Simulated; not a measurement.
# NH (imidogen) at UBCCD(T)/aug-cc-pVTZ

What is the vertical ionisation energy of NH (imidogen) at UBCCD(T)/aug-cc-pVTZ? 

Program for the calculation: unnamed code.

44 further runs of the same task are left out: 44 set aside as unsound or not needed.

**What is known from experiment.**

Q: What is the bond length?
A: The isotope-independent Born–Oppenheimer equilibrium distance is 103.606721 ± 0.000013 pm, derived from a Dunham analysis of rotational and ro-vibrational data for NH, ¹⁵NH, ND and ¹⁵ND [1].

Q: What are the rotational constants of ¹⁵ND?
A: Millimetre and submillimetre-wave spectroscopy of a discharge in ¹⁵N₂, D₂ and argon, in a cell cooled by liquid nitrogen, gives B₀ = 261083.4809 ± 0.0096 MHz and B₁ = 253597.797 ± 0.024 MHz, with 1σ statistical errors [1]. Zero-point motion places B₀ about 1.4 % below the equilibrium constant, as half the step from B₀ to B₁ shows.

Q: How large is the spin-spin splitting?
A: For ¹⁵ND in v = 0, the same spectra give the electron spin-spin parameter λ₀ = 27544.852 ± 0.022 MHz [1]; the zero-field splitting D is 2λ.

Q: What are the hyperfine constants?
A: In v = 0 of ¹⁵ND, the Fermi contact constants b_F are −26.519 ± 0.020 MHz for ¹⁵N and −10.062 ± 0.021 MHz for D, and the dipolar constants c are 95.154 ± 0.056 MHz and 14.236 ± 0.078 MHz [1]. The deuterium quadrupole coupling eQq is 0.271 ± 0.093 MHz [1], so its 1σ error is about a third of the value.

Q: Where does NH emit?
A: A peak at 336.0 nm in the optical emission of an Ar/H₂/N₂ hollow cathode discharge is attributed, with reference to earlier work, to the A ³Π–X ³Σ⁻ band [2]. It is the position of an emission band, not a vertical excitation energy.

Sources

[1] "The rotational spectrum of $^{15}$ND. Isotopic-independent Dunham-type analysis of the imidogen radical" (2018, arXiv:1811.02370)
[2] "Generation of Ammonia in a Pulsed Hollow Cathode Discharge Operated in an Ar/H2/N2 Gas Mixture Detected by Fourier Transform Infrared" (2024, doi:10.1021/acssuschemeng.4c08054)

The runs below aren't set against these values.

## (1) The molecule

The species is NH (2 atoms), meant as a triplet with charge 0. As SMILES, `[NH]`. Geometry: the measured bond length.

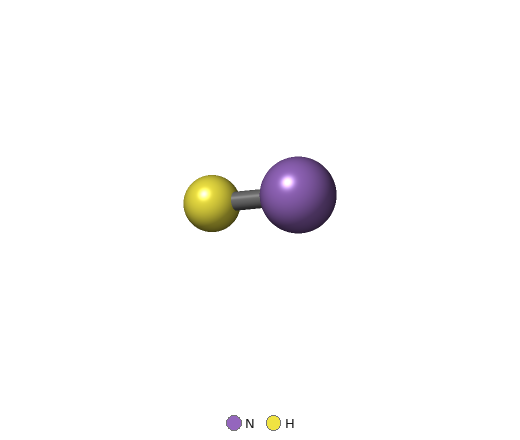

Viewed from a chosen angle; nitrogen purple, hydrogen yellow.

## (2) A single-point energy at UBCCD(T)/aug-cc-pVTZ

Contents of molecule.yaml:

```yaml
crystal:
  periodic: [false, false, false]
  atoms:
    - {symbol: N, position_ang: [0.000000, 0.000000, 0.000000]}
    - {symbol: H, position_ang: [0.000000, 0.000000, 1.036210]}
basis:
  gaussian: {orbitals: aug-cc-pVTZ}
magnetization: {spin_polarized: true, initial_magnetization: 2}
accuracy: high
scf: {omitted_lower_state_checks: [cluster_reference, increment]}
correlation: {method: bccd_t, frozen_orbitals: {H: 0, "N": 1}}
```

Run with:

```sh
$ dft run molecule.yaml --threads 1 --pin off --max-ram 3480MiB --events-out events.jsonl --progress --plain --runs-dir runs
```

The program printed, shortened:

```text
Warning: RAYON_NUM_THREADS=1 ignored (pool sized by the plan → 1); use --threads N
Functional definition: HF
  name "HF"
[...]
897 factors; integrals over basis functions are off by at most 3.1e-9 eV
[...]
mean field -1496.15157201 eV, -54.9825561435 hartree, gradient 2.7e-8 eV, S^2 2.016561; 0 other end points of the search recorded, 0 dependent functions left out
1 core orbitals not correlated: weight in the atoms' cores, before any rotation towards them, 1.000 or more for the frozen orbitals, at most 0.000 for the correlated occupied ones
reference -1496.15157201 eV, -54.9825561435 hartree; 4, 2 occupied and 64, 66 virtual orbitals, 897 factors
second order -3.79615886 eV of doubles, -0.00000000 eV of singles
cycle   1  -4.17217500 eV  change   -3.8e-1 eV  update   3.8e-2
[...]
cycle  23  -4.30495886 eV  change   2.4e-10 eV  update  2.4e-10
perturbative correction -0.11852468 eV, -0.0043557015 hartree
Total energy: -1500.57505555 eV, -55.1451161651 hartree
Checks for a lower state left out: cluster_reference, increment
```

It took 5.1 s on 1 thread of Arm Neoverse V1, shared host; peak memory 0.47 GiB.

## (3) The doublet cation

Contents of input.yaml:

```yaml
crystal:
  periodic: [false, false, false]
  atoms:
    - {symbol: N, position_ang: [0.000000, 0.000000, 0.000000]}
    - {symbol: H, position_ang: [0.000000, 0.000000, 1.036210]}
basis:
  gaussian:
    orbitals: aug-cc-pVTZ
accuracy: high
total_charge: 1
correlation:
  method: bccd_t
  frozen_orbitals: {H: 0, "N": 1}
scf:
  omitted_lower_state_checks: [cluster_reference, increment]
magnetization:
  spin_polarized: true
  initial_magnetization: 1
```

Run with:

```sh
$ dft run input.yaml --threads 1 --pin off --max-ram 3480MiB --events-out events.jsonl --progress --plain --runs-dir runs
```

The program printed, shortened:

```text
Warning: RAYON_NUM_THREADS=1 ignored (pool sized by the plan → 1); use --threads N
Functional definition: HF
  name "HF"
[...]
897 factors; integrals over basis functions are off by at most 3.1e-9 eV
[...]
mean field -1483.52788668 eV, -54.5186442643 hartree, gradient 1.3e-8 eV, S^2 1.234679; 8 other end points of the search recorded, 0 dependent functions left out
1 core orbitals not correlated: weight in the atoms' cores, before any rotation towards them, 1.000 or more for the frozen orbitals, at most 0.000 for the correlated occupied ones
reference -1483.52788668 eV, -54.5186442643 hartree; 3, 2 occupied and 65, 66 virtual orbitals, 897 factors
second order -2.72501164 eV of doubles, -0.00000000 eV of singles
cycle   1  -3.14799073 eV  change   -4.2e-1 eV  update   4.3e-2
[...]
cycle  41  -3.51189134 eV  change  -9.5e-11 eV  update  1.1e-10
perturbative correction -0.08480220 eV, -0.0031164233 hartree
Total energy: -1487.12458023 eV, -54.6508203141 hartree
Checks for a lower state left out: cluster_reference, increment
```

It took 6.6 s on 1 thread of Arm Neoverse V1, shared host; peak memory 0.47 GiB.

## (4) Summary of results

Level: UBCCD(T)/aug-cc-pVTZ, 1 core orbital frozen.

| quantity | value |
| --- | --- |
| triplet NH: total energy | -55.14512 Eh |
| triplet NH: correlation energy (1 core orbital frozen) | -162.6 mEh |
| triplet NH: (T) correction | -4.36 mEh |
| triplet NH: ⟨S²⟩ of the reference determinant | 2.017 |
| doublet cation: total energy | -54.65082 Eh |
| doublet cation: correlation energy (1 core orbital frozen) | -132.2 mEh |
| doublet cation: (T) correction | -3.12 mEh |
| doublet cation: ⟨S²⟩ of the reference determinant | 1.235 |
| vertical ionisation energy (to the doublet cation) | 13.450 eV |

**Reading.** The vertical ionisation energy comes to 13.45 eV (1298 kJ/mol). The triples (triplet NH) make up 2.7 % of the correlation energy. ⟨S²⟩ (doublet cation) is 1.23 where a pure doublet has 0.75: the reference is spin-contaminated. The triples (doublet cation) make up 2.4 % of the correlation energy.
